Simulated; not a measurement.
# Al3GaIr: one candidate of a structure search

Aim: relax a trial structure of Al3GaIr and see where it ends.

Computed with an electronic-structure code (DFT PBE, scalar-relativistic, plane waves, PAW, unless a step's input says otherwise).

### 1 Starting point

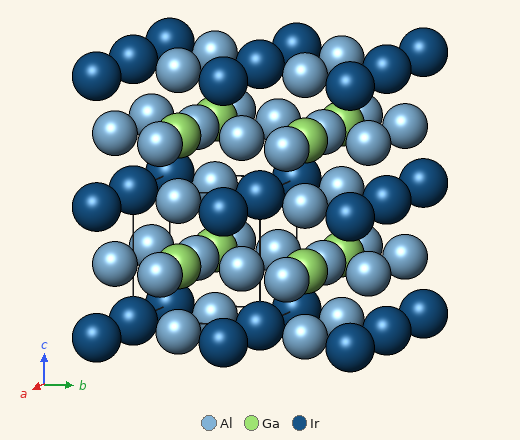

The starting structure, seen slightly off an axis (aluminium light blue, gallium green, iridium blue). 2×2×2 cells are drawn. Atoms on the faces are drawn again on the opposite ones.

Structure file:

```
Al Ga Ir
1.0
     4.10760    0.00000    0.00000
     0.00000    4.10760    0.00000
     0.00000    0.00000    4.10760
Al Ga Ir
3 1 1
Direct
  0.00000 0.50000 0.50000
  0.50000 0.00000 0.50000
  0.50000 0.50000 0.00000
  0.50000 0.50000 0.50000
  0.00000 0.00000 0.00000
```

The cell is invented: species swapped into a database cell of BaTaO3 (Pm-3m, No. 221), with Ir on the Ba sites, Ga on the Ta sites and Al on the O sites. The dimensions are guesses.

### 2 The guess as it stands, on a coarse mesh

input.yaml

```yaml
crystal:
  lattice:
    - [4.10759561, 0.0, 0.0]
    - [0.0, 4.10759561, 0.0]
    - [0.0, 0.0, 4.10759561]
  atoms:
    - { symbol: Al, position: [0.0, 0.5, 0.5] }
    - { symbol: Al, position: [0.5, 0.0, 0.5] }
    - { symbol: Al, position: [0.5, 0.5, 0.0] }
    - { symbol: Ga, position: [0.5, 0.5, 0.5] }
    - { symbol: Ir, position: [0.0, 0.0, 0.0] }
basis:
  ecutwfc: 420
kpoints:
  mp_grid: { grid: [4, 4, 4] }
hamiltonian:
  xc: pbe
scf:
  occupations: { method: gaussian, width: 0.1 }
  lower_state_search: "off"
output:
  forces: true
  stress: true
  eigenvalues: true
```

Command:

```
> dft run input.yaml --threads 1 --pin off --max-ram 2560MiB --backend cpu --events-out ev --progress --plain --runs-dir out
```

The log of the run, cut to the lines that bear on the results:

```text
[...]
SCF converged after 7 iterations
Free energy (F): -17323.307904 eV
[...]
E sigma→0 (E₀):  -17323.298102 eV
Entropy (-TS):   -0.019603 eV (-3.921 meV/atom)
Fermi energy:    14.125202 eV
[...]
--- Forces (eV/Å), atoms counted from 1 ---
  atom   1  Al     0.00000000    -0.00000000    -0.00000000
  atom   2  Al    -0.00000000     0.00000000     0.00000000
  atom   3  Al     0.00000000     0.00000000     0.00000000
  atom   4  Ga     0.00000000    -0.00000000     0.00000000
  atom   5  Ir    -0.00000000     0.00000000     0.00000000
[...]
--- Stress (GPa, compression-positive) ---
       47.134536       0.000000       0.000000
        0.000000      47.134536       0.000000
        0.000000       0.000000      47.134536
  P = ⅓ Tr σ = 47.1345 GPa (471.345 kbar)
--- Band table (eV; the first three rows and the last of 10) ---
  k-point 0: bands = ["-77.3504", "-34.2701", "-34.2701", "-34.2701", "-3.3795", "-3.3795", "-3.0704", "-3.0704", "-3.0704", "0.5535", "8.9698", "8.9698", "8.9698", "9.6498", "9.6498", "10.1814", "11.7947", "11.7947", "11.7947", "15.8772", "15.8772", "18.4049", "18.4049", "18.4049", "18.5766"]
[...]
```

It took 0.78 s on 1 thread of Intel Xeon 6975P-C (Granite Rapids), shared host; peak memory 0.35 GiB.

From the probe: pressure 47.1 GPa, largest force 0.00 eV/Å, gap on this mesh none (metal). A cheap, loose relaxation comes first.

### 3 A loose first relaxation

input.yaml, as its differences from that of step 2:

```diff
@@ -24 +24,6 @@
   eigenvalues: true
+relax:
+  adjacent_minimum: "off"
+  f_tol: 0.04
+  max_steps: 70
+  cell: { stress_tol: 0.4 }
```

Command:

```
> dft run input.yaml --threads 1 --pin off --max-ram 2560MiB --backend cpu --events-out ev --progress --plain --runs-dir out
```

The log of the run:

```text
Warning: RAYON_NUM_THREADS=1 ignored (pool sized by the plan → 1); use --threads N
Engine: dft, x86_64-unknown-linux-gnu
Pseudopotentials: kind: paw
Pseudopotential: Al, paw, valence charge 3, recommended cutoff 420 eV (normal), Al.paw
Pseudopotential: Ga, paw, valence charge 13, recommended cutoff 420 eV (normal), Ga.paw
Pseudopotential: Ir, paw, valence charge 17, recommended cutoff 420 eV (normal), Ir.paw
Functional definition: PBE
  parameter kappa = 0.804
  parameter beta = 0.06672455060314922
  exchange = pbe_x(kappa = kappa, mu = beta*pi^2/3)
  correlation = pbe_c(beta = beta)
Crystal: 5 atoms, lattice volume = 69.305 Å³
Basis set: ecut = 420 eV, 1357 PW (Γ), exchange–correlation on 60×60×60 points (8 copies of the dense FFT grid, shifted against one another)
Bands: 25, of which v1, the nominal top of the filled ones, is band 20 counted from 1 (19 counted from 0)
Symmetry: 48 space group operations
Space group: Pm-3m (ITA 221), of the structure as read, at distance tolerance 4.1e-5 Å
k-points: 10 of 64
Non-local potential: Al, projectors of the file, l = 0: 2, l = 1: 2, l = 2: 1
Non-local potential: Ga, projectors of the file, l = 0: 2, l = 1: 2, l = 2: 3, l = 3: 1
Non-local potential: Ir, projectors of the file, l = 0: 3, l = 1: 2, l = 2: 2, l = 3: 1
PAW form: soft (Blöchl's): semilocal exchange-correlation on the pseudo side does not see the compensation charge
PAW one-centre angular grid: Al, 110 points (default); XC on 64 Gauss nodes
PAW one-centre angular grid: Ga, 590 points (default); XC on 64 Gauss nodes
PAW one-centre angular grid: Ir, 590 points (default); XC on 64 Gauss nodes
Initial density: superposition of atomic densities (neutral atoms: chi_scale 0, normalization atom), corrected by the library's trained network
Initial wavefunctions: pseudopotential atomic-orbital guess
Functional: x = pbe(κ = 0.804, μ = 0.2195149727645171), c = pbe(β = 0.06672455060314922)
SCF iter   1: F=—  HF=-17323.310118 eV  |F-HF|=—  |Δ(HF+E_count)|=         —  Δρ=4.74e-3  dr2=9.00e-3  ethr=1.77e-3  ⟨swp⟩=7.4  Hψ=1259  notcnv=0
preconditioner: auto → Resta (q_TF=auto, 2.479 Å⁻¹)  ε∞=5.7  [insulator: Δε(μ)=0.270 eV  Ē_g=11.476 eV  σ=0.100 eV  W_gap=0.50  n_scr=18 (ndim 8)  ℏωp=24.8 eV  f_vac=0.000  D(μ)=3.86/eV (n_scr^D=32)  ε∞_Penn≈5.7]
SCF iter   2: F=—  HF=-17323.308673 eV  |F-HF|=—  |Δ(HF+E_count)|=   1.45e-3  Δρ=2.42e-3  dr2=2.62e-3  ethr=2.31e-5  ⟨swp⟩=1.1  Hψ=331  notcnv=0
SCF iter   3: F=—  HF=-17323.308153 eV  |F-HF|=—  |Δ(HF+E_count)|=   5.19e-4  Δρ=3.50e-4  dr2=1.06e-4  ethr=6.71e-6  ⟨swp⟩=2.0  Hψ=373  notcnv=0
SCF iter   4: F=—  HF=-17323.308143 eV  |F-HF|=—  |Δ(HF+E_count)|=   1.06e-5  Δρ=3.09e-4  dr2=4.12e-5  ethr=2.71e-7  ⟨swp⟩=2.0  Hψ=397  notcnv=0
SCF iter   5: F=—  HF=-17323.307905 eV  |F-HF|=—  |Δ(HF+E_count)|=   2.38e-4  Δρ=6.56e-5  dr2=2.55e-6  ethr=1.06e-7  ⟨swp⟩=2.0  Hψ=337  notcnv=0
SCF iter   6: F=—  HF=-17323.307904 eV  |F-HF|=—  |Δ(HF+E_count)|=   1.09e-6  Δρ=1.60e-5  dr2=1.76e-7  ethr=6.53e-9  ⟨swp⟩=2.0  Hψ=292  notcnv=0
SCF iter   7: F=-17323.307904 eV  HF=-17323.307904 eV  |F-HF|=2.48e-9  |Δ(HF+E_count)|=   3.71e-9  Δρ=3.66e-6  dr2=8.16e-9  ethr=2.56e-10  ⟨swp⟩=6.9  Hψ=968  notcnv=0
SCF 1 converged in 7 iterations: F = -17323.307904 eV  dr2 = 8.16e-9
relax step   1: F+E_penalty+E_count = -17323.30790397 eV  Δ(F+E_penalty+E_count) = +0.000e0 eV  max|allowed force component| = 6.048e-30 eV/Å  Δτ_max = 0.0000 Å  P = +47.135 GPa  Ω = 69.305 Å³  (7 SCF iters, dr2 threshold 1.00e-7 eV, accepted)
Crystal: 5 atoms, lattice volume = 79.943 Å³
Basis set: ecut = 420 eV, 1551 PW (Γ), exchange–correlation on 60×60×60 points (8 copies of the dense FFT grid, shifted against one another)
Initial density: handed on by an earlier stage of this run
Initial wavefunctions: those handed on with the density
iter 1 solved again at ethr=1.59e-3 eV; its pass at ethr=3.10e-3 eV (dr2=6.20e-1 eV) is discarded
SCF iter   1: F=—  HF=-17325.515628 eV  |F-HF|=—  |Δ(HF+E_count)|=         —  Δρ=1.98e-2  dr2=6.22e-1  ethr=1.59e-3  ⟨swp⟩=1.0  Hψ=1575  notcnv=0
preconditioner: auto → Kerker (q_TF=auto, 2.421 Å⁻¹)  [metal: Δε(μ)=0.045 eV  Ē_g=10.576 eV  σ=0.100 eV  W_gap=0.24  n_scr=18 (ndim 8)  ℏωp=23.1 eV  f_vac=0.000  D(μ)=4.98/eV (n_scr^D=56)]
SCF iter   2: F=—  HF=-17325.431799 eV  |F-HF|=—  |Δ(HF+E_count)|=   8.38e-2  Δρ=9.51e-3  dr2=1.60e-1  ethr=1.59e-3  ⟨swp⟩=1.3  Hψ=254  notcnv=0
preconditioner: auto → Resta (q_TF=auto, 2.421 Å⁻¹)  ε∞=5.8  [insulator: Δε(μ)=0.165 eV  Ē_g=10.540 eV  σ=0.100 eV  W_gap=0.60  n_scr=18 (ndim 8)  ℏωp=23.1 eV  f_vac=0.000  D(μ)=5.28/eV (n_scr^D=56)  ε∞_Penn≈5.8]
SCF iter   3: F=—  HF=-17325.401665 eV  |F-HF|=—  |Δ(HF+E_count)|=   3.01e-2  Δρ=1.75e-3  dr2=3.44e-3  ethr=4.09e-4  ⟨swp⟩=2.1  Hψ=336  notcnv=0
SCF iter   4: F=—  HF=-17325.402566 eV  |F-HF|=—  |Δ(HF+E_count)|=   9.01e-4  Δρ=2.12e-3  dr2=2.27e-3  ethr=8.82e-6  ⟨swp⟩=2.2  Hψ=515  notcnv=0
SCF iter   5: F=—  HF=-17325.400536 eV  |F-HF|=—  |Δ(HF+E_count)|=   2.03e-3  Δρ=2.22e-4  dr2=3.94e-5  ethr=5.81e-6  ⟨swp⟩=2.3  Hψ=428  notcnv=0
SCF iter   6: F=—  HF=-17325.400290 eV  |F-HF|=—  |Δ(HF+E_count)|=   2.46e-4  Δρ=6.18e-5  dr2=3.95e-6  ethr=1.01e-7  ⟨swp⟩=2.0  Hψ=414  notcnv=0
SCF iter   7: F=-17325.400289 eV  HF=-17325.400290 eV  |F-HF|=2.78e-7  |Δ(HF+E_count)|=   4.30e-7  Δρ=1.95e-5  dr2=4.10e-7  ethr=1.28e-9  ⟨swp⟩=7.3  Hψ=1269  notcnv=0
SCF 2 converged in 7 iterations: F = -17325.400289 eV  dr2 = 4.10e-7
relax step   2: F+E_penalty+E_count = -17325.40028940 eV  Δ(F+E_penalty+E_count) = -2.092e0 eV  max|allowed force component| = 1.325e-29 eV/Å  Δτ_max = 0.0000 Å  P = +19.358 GPa  Ω = 79.943 Å³  energy of the carried Pulay correction = -4.750e-3 eV  (7 SCF iters, dr2 threshold 5.00e-7 eV, accepted)
Crystal: 5 atoms, lattice volume = 89.484 Å³
Basis set: ecut = 420 eV, 1743 PW (Γ), exchange–correlation on 60×60×60 points (8 copies of the dense FFT grid, shifted against one another)
iter 1 solved again at ethr=8.09e-4 eV; its pass at ethr=3.10e-3 eV (dr2=3.15e-1 eV) is discarded
SCF iter   1: F=—  HF=-17326.189844 eV  |F-HF|=—  |Δ(HF+E_count)|=         —  Δρ=1.36e-2  dr2=3.17e-1  ethr=8.09e-4  ⟨swp⟩=1.0  Hψ=1585  notcnv=0
preconditioner: auto → Resta (q_TF=auto, 2.376 Å⁻¹)  ε∞=5.9  [insulator: Δε(μ)=0.178 eV  Ē_g=9.922 eV  σ=0.100 eV  W_gap=0.58  n_scr=18 (ndim 8)  ℏωp=21.9 eV  f_vac=0.000  D(μ)=3.35/eV (n_scr^D=26)  ε∞_Penn≈5.9]
SCF iter   2: F=—  HF=-17326.143646 eV  |F-HF|=—  |Δ(HF+E_count)|=   4.62e-2  Δρ=6.29e-3  dr2=6.98e-2  ethr=8.09e-4  ⟨swp⟩=1.2  Hψ=252  notcnv=0
SCF iter   3: F=—  HF=-17326.130286 eV  |F-HF|=—  |Δ(HF+E_count)|=   1.34e-2  Δρ=1.14e-3  dr2=1.53e-3  ethr=1.79e-4  ⟨swp⟩=2.3  Hψ=358  notcnv=0
SCF iter   4: F=—  HF=-17326.130720 eV  |F-HF|=—  |Δ(HF+E_count)|=   4.34e-4  Δρ=1.34e-3  dr2=1.09e-3  ethr=3.92e-6  ⟨swp⟩=3.1  Hψ=569  notcnv=0
SCF iter   5: F=—  HF=-17326.129808 eV  |F-HF|=—  |Δ(HF+E_count)|=   9.12e-4  Δρ=2.20e-4  dr2=6.36e-5  ethr=2.80e-6  ⟨swp⟩=3.1  Hψ=422  notcnv=0
SCF iter   6: F=—  HF=-17326.129636 eV  |F-HF|=—  |Δ(HF+E_count)|=   1.72e-4  Δρ=5.58e-5  dr2=4.93e-6  ethr=1.63e-7  ⟨swp⟩=2.0  Hψ=401  notcnv=0
SCF iter   7: F=—  HF=-17326.129635 eV  |F-HF|=—  |Δ(HF+E_count)|=   5.11e-7  Δρ=2.19e-5  dr2=7.05e-7  ethr=1.26e-8  ⟨swp⟩=2.1  Hψ=360  notcnv=0
SCF iter   8: F=-17326.129635 eV  HF=-17326.129635 eV  |F-HF|=5.84e-8  |Δ(HF+E_count)|=   9.69e-8  Δρ=6.87e-6  dr2=6.76e-8  ethr=1.28e-9  ⟨swp⟩=6.3  Hψ=1204  notcnv=0
SCF 3 converged in 8 iterations: F = -17326.129635 eV  dr2 = 6.76e-8
relax step   3: F+E_penalty+E_count = -17326.12963489 eV  Δ(F+E_penalty+E_count) = -7.293e-1 eV  max|allowed force component| = 4.194e-30 eV/Å  Δτ_max = 0.0000 Å  P = +6.069 GPa  Ω = 89.484 Å³  energy of the carried Pulay correction = -8.473e-3 eV  (8 SCF iters, dr2 threshold 5.00e-7 eV, accepted)
[... 12 lines left out ...]
relax step   4: F+E_penalty+E_count = -17326.23685994 eV  Δ(F+E_penalty+E_count) = -1.072e-1 eV  max|allowed force component| = 3.373e-29 eV/Å  Δτ_max = 0.0000 Å  P = +1.016 GPa  Ω = 94.635 Å³  energy of the carried Pulay correction = -1.031e-2 eV  (7 SCF iters, dr2 threshold 5.00e-7 eV, accepted)
[... 12 lines left out ...]
relax step   5: F+E_penalty+E_count = -17326.24043496 eV  Δ(F+E_penalty+E_count) = -3.575e-3 eV  max|allowed force component| = 1.177e-29 eV/Å  Δτ_max = 0.0000 Å  P = +0.136 GPa  Ω = 95.743 Å³  energy of the carried Pulay correction = -1.069e-2 eV  (6 SCF iters, dr2 threshold 5.00e-7 eV, accepted)
[... 11 lines left out ...]
relax step   6: F+E_penalty+E_count = -17326.30188651 eV  Δ(F+E_penalty+E_count) = -6.145e-2 eV  max|allowed force component| = 6.573e-30 eV/Å  Δτ_max = 0.0000 Å  P = +1.151 GPa  Ω = 95.743 Å³  stress off target by 1.15e0 GPa  SCF on the basis re-selected at this cell (its energy is not comparable with the rows above)  (6 SCF iters)
[... 13 lines left out ...]
relax step   7: F+E_penalty+E_count = -17326.30766365 eV  Δ(F+E_penalty+E_count) = -5.777e-3 eV  max|allowed force component| = 5.121e-30 eV/Å  Δτ_max = 0.0000 Å  P = +0.172 GPa  Ω = 97.266 Å³  energy of the carried Pulay correction = -4.446e-4 eV  (6 SCF iters, dr2 threshold 5.00e-7 eV, accepted)
iter 1 solved again at ethr=4.43e-7 eV; its pass at ethr=3.10e-3 eV (dr2=1.73e-4 eV) is discarded
SCF iter   1: F=—  HF=-17326.307697 eV  |F-HF|=—  |Δ(HF+E_count)|=         —  Δρ=2.92e-4  dr2=1.83e-6  ethr=4.43e-7  ⟨swp⟩=3.0  Hψ=1733  notcnv=0
preconditioner: auto → Resta (q_TF=auto, 2.343 Å⁻¹)  ε∞=5.9  [insulator: Δε(μ)=0.298 eV  Ē_g=9.494 eV  σ=0.100 eV  W_gap=0.70  n_scr=18 (ndim 8)  ℏωp=21.0 eV  f_vac=0.000  D(μ)=3.91/eV (n_scr^D=26)  ε∞_Penn≈5.9]
SCF iter   2: F=—  HF=-17326.307924 eV  |F-HF|=—  |Δ(HF+E_count)|=   2.27e-4  Δρ=1.48e-4  dr2=4.77e-7  ethr=4.69e-9  ⟨swp⟩=2.0  Hψ=342  notcnv=0
SCF iter   3: F=—  HF=-17326.308032 eV  |F-HF|=—  |Δ(HF+E_count)|=   1.07e-4  Δρ=6.94e-6  dr2=1.28e-8  ethr=1.22e-9  ⟨swp⟩=2.0  Hψ=290  notcnv=0
iter 4 did not close the SCF: its close was put off for the readings that it lacked (scf_convergence_deferred on its scf_iter line)
SCF iter   4: F=-17326.308032 eV  HF=-17326.308032 eV  |F-HF|=4.15e-10  |Δ(HF+E_count)|=   1.11e-7  Δρ=1.25e-6  dr2=1.14e-9  ethr=3.29e-11  ⟨swp⟩=2.0  Hψ=386  notcnv=0
iter 5 did not close the SCF: its close was put off for the readings that it lacked (scf_convergence_deferred on its scf_iter line)
SCF iter   5: F=-17326.308032 eV  HF=-17326.308032 eV  |F-HF|=3.64e-11  |Δ(HF+E_count)|=  5.89e-10  Δρ=5.18e-7  dr2=2.18e-10  ethr=2.92e-12  ⟨swp⟩=2.0  Hψ=338  notcnv=0
SCF iter   6: F=-17326.308032 eV  HF=-17326.308032 eV  |F-HF|=0.00e0  |Δ(HF+E_count)|=  9.09e-11  Δρ=8.25e-8  dr2=7.14e-12  ethr=1.00e-12  ⟨swp⟩=2.4  Hψ=841  notcnv=0
SCF 8 converged in 6 iterations: F = -17326.308032 eV  dr2 = 7.14e-12
relax step   8: F+E_penalty+E_count = -17326.30803168 eV  Δ(F+E_penalty+E_count) = -3.680e-4 eV  max|allowed force component| = 5.088e-30 eV/Å  Δτ_max = 0.0000 Å  P = +0.169 GPa  Ω = 97.266 Å³  stress off target by 1.69e-1 GPa  SCF on the basis re-selected at this cell (its energy is not comparable with the rows above)  (6 SCF iters)
basis re-selected at this cell: Δ(F+E_penalty+E_count) = -3.680e-4 eV, ΔP = -0.003 GPa vs the last step (what re-selecting the basis moved, of the pressure what is left beyond the Pulay correction that the steps carried, after the strain that the cell walked since its last selection, with what the two solves' SCF thresholds leave and, on support functions, any second-order correction that the steps lacked; it is no measure of the basis error at this ecutwfc). This SCF's stress stands 1.69e-1 GPa from its target on what of the cell is left free (relax.cell.stress_tol is 4.00e-1 GPa) and its largest allowed force component is 5.09e-30 eV/Å (relax.f_tol is 4.00e-2 eV/Å): within both
SCF converged after 6 iterations
Free energy (F): -17326.308032 eV
Harris-Foulkes:  -17326.308032 eV  (|F-HF|=0.00e0)
Internal energy: -17326.288488 eV  (E = F + TS)
E sigma→0 (E₀):  -17326.298260 eV
Entropy (-TS):   -0.019543 eV (-3.909 meV/atom)
Fermi energy:    8.743958 eV
--- Per-component energies (eV) ---
  E_band       = -348.259745
  E_kinetic    = 802.733510
  E_local      = -4448.174672  (includes V_loc(G=0)·N_el)
  E_nonlocal   = 524.995994
  E_hartree    = 1926.362148
  E_xc         = -454.197698
  E_vxc        = -441.705294  (∫ρ·V_xc dr)
  E_paw        = -12605.289549  (= ΣΔE_a)
  E_vpaw       = -638.833546  (= ΣTr[D̂ρ^β])
  E_aug_tail   = -0.000060  (compensation charges beyond the density's cutoff)
  E_ewald      = -3072.718161
  E_smearing   = -0.019543  (= −TS)
  E_closure    = 0.000000  (closes the sum)
  Σ components = -17326.308032   (vs F -17326.308032, Δ=0.00e0)
--- Forces (eV/Å), atoms counted from 1 ---
  atom   1  Al    -0.00000000     0.00000000     0.00000000
  atom   2  Al     0.00000000    -0.00000000     0.00000000
  atom   3  Al    -0.00000000     0.00000000     0.00000000
  atom   4  Ga    -0.00000000    -0.00000000    -0.00000000
  atom   5  Ir     0.00000000     0.00000000    -0.00000000
  max |Σ_I F_I| component: 6.84e-30 eV/Å
--- Stress (GPa, compression-positive) ---
        0.168595      -0.000000       0.000000
       -0.000000       0.168595      -0.000000
        0.000000      -0.000000       0.168595
  P = ⅓ Tr σ = 0.1686 GPa (1.686 kbar)
--- Band table (eV; the first three rows and the last of 10) ---
  k-point 0: bands = ["-81.9264", "-38.8116", "-38.8116", "-38.8116", "-6.9099", "-6.9099", "-6.7306", "-6.7306", "-6.7306", "-2.0327", "5.1521", "5.1521", "5.1521", "5.7804", "5.7893", "5.7893", "7.6902", "7.6902", "7.6902", "9.3754", "9.3754", "12.4242", "12.4242", "12.4242", "12.6743"]
  k-point 1: bands = ["-81.9264", "-38.8118", "-38.8115", "-38.8115", "-6.9095", "-6.8991", "-6.7316", "-6.7316", "-6.7304", "-1.7139", "2.7965", "5.2293", "5.2293", "6.1227", "6.3016", "7.7296", "7.8166", "7.8422", "7.8422", "8.6311", "10.0499", "10.6725", "10.6725", "11.0262", "12.5309"]
  k-point 2: bands = ["-81.9264", "-38.8120", "-38.8115", "-38.8115", "-6.9091", "-6.8884", "-6.7327", "-6.7327", "-6.7302", "-1.2449", "1.5061", "5.3001", "5.3001", "6.7809", "7.5360", "7.6190", "7.7702", "7.9542", "8.3165", "8.3165", "8.6081", "9.2963", "9.2963", "12.4590", "14.2362"]
  k-point 9: bands = ["-81.9264", "-38.8119", "-38.8119", "-38.8119", "-6.8756", "-6.8756", "-6.7352", "-6.7352", "-6.7352", "0.1377", "2.8478", "2.8478", "2.8478", "6.4057", "6.4057", "6.4057", "7.2483", "8.1333", "8.1333", "8.4760", "8.4760", "8.4760", "14.8960", "14.8960", "15.7187"]
--- Relaxed structure (6 steps of the walk, 6 accepted, 2 SCFs on fresh bases) ---
  F+E_penalty+E_count = -17326.30803168 eV   max|allowed force component| = 5.088e-30 eV/Å   (the final SCF, on the basis selected at the relaxed cell)
  cell:  # Å, volume = 97.2657 Å³
    - [4.598891839354104, -3.5308715647099327e-34, 5.135813185032629e-34]
    - [-6.098778157226247e-34, 4.598891839354104, 2.5679065925163143e-34]
    - [5.135813185032629e-34, 1.2839532962581572e-34, 4.598891839354104]
  atoms:
    - { symbol: Al, position: [1.2210166357559728e-38, 0.5, 0.5] }
    - { symbol: Al, position: [0.5, 2.442033266777945e-38, 0.5] }
    - { symbol: Al, position: [0.5, 0.5, 2.4420332669661075e-38] }
    - { symbol: Ga, position: [0.5, 0.5, 0.5] }
    - { symbol: Ir, position: [1.2637522156181474e-36, -9.577349218676115e-38, -9.768133067960033e-38] }
```

It took 7.3 s on 1 thread of Intel Xeon 6975P-C (Granite Rapids), shared host; peak memory 0.39 GiB.

Step by step:

```csv
step,E - E(step 1) (eV/cell),largest force component (eV/Å),pressure (GPa),volume (Å³)
1,0.0000,0.0000,47.13,69.30
2,-2.0924,0.0000,19.36,79.94
3,-2.8217,0.0000,6.07,89.48
4,-2.9290,0.0000,1.02,94.63
5,-2.9325,0.0000,0.14,95.74
6,-2.9940,0.0000,1.15,95.74
7,-2.9998,0.0000,0.17,97.27
8,-3.0001,0.0000,0.17,97.27
```

Step 1 is the start. Steps 6, 8 each repeat the geometry before them on a plane-wave basis chosen anew, so the energy can jump there without any move.

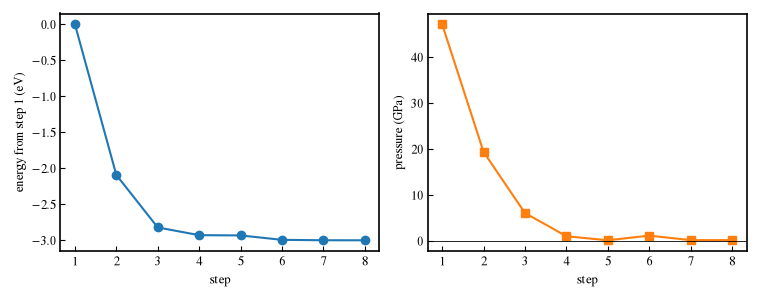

Energy and pressure along the relaxation.

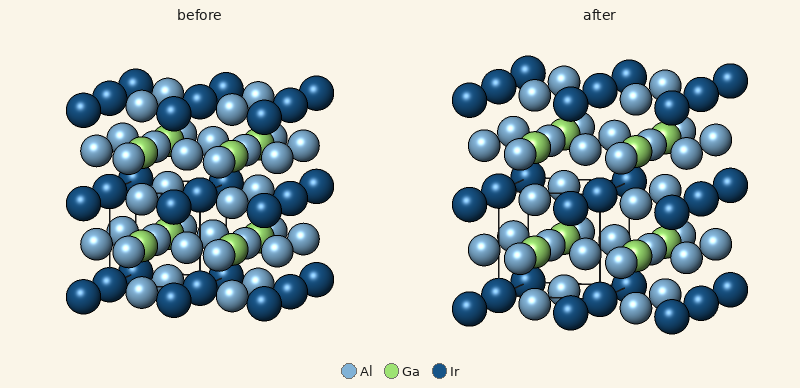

The structure before (left) and after (right) the relaxation, drawn at the same scale.

|  | before | after | change |
| --- | --- | --- | --- |
| a (Å) | 4.108 | 4.599 | +12.0 % |
| b (Å) | 4.108 | 4.599 | +12.0 % |
| c (Å) | 4.108 | 4.599 | +12.0 % |
| volume (Å³/atom) | 13.86 | 19.45 | +40.3 % |
| shortest distance (Å) | 2.054 | 2.299 | +12.0 % |
| space group (0.01 Å) | Pm-3m | Pm-3m | same |

Forces and stress were held to the start's 48 operations: a distortion of lower symmetry was not tested.

(Part 1 of 2 ends here.)
